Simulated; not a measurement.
# Density of states and valence spectrum of SrAlSi

SrAlSi, hexagonal, space group P6̄m2 (No. 187), a = 4.250 Å and c = 4.779 Å. Computed with r²SCAN (a plane-wave cutoff of 500 eV and 12 × 12 × 8 k-points); the density of states was taken on 18 × 18 × 12 k-points. Each shell's density of states is weighted with its atomic cross section and its angular factor (unpolarised light, analyser at 45°) and broadened (Gaussian of 0.35 eV, Lorentzian of 0.2 eV).

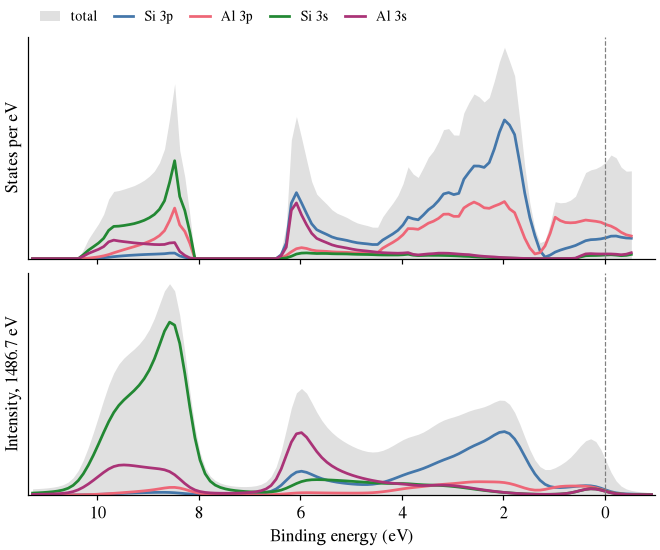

Of the filled states in the plot 13 % are Si 3s, but they give 40 % of the intensity that these states yield at 1486.7 eV, since their cross section per electron is the larger one. In the plot the spectrum peaks at 0.3 eV (a mix, Sr 4d first with 41 %), 2.1 eV (Si 3p, 66 %), 6.0 eV (Al 3s, 59 %) and 8.6 eV (Si 3s, 82 %). Another strong line lies outside the plot: Sr 4p at 18.3 eV.

Measured spectra hold satellites and a background too, and their peaks are shifted by self-energy effects. The run says nothing on whether this crystal structure is the stable one.

Measured cost: 22 s on 4 threads of Arm Neoverse V2, shared host (SCF, fields at the nuclei and DOS, r2SCAN, SrAlSi, 3 atoms, k-mesh 12×12×8, cutoff 500 eV, dense mesh 18×18×12).
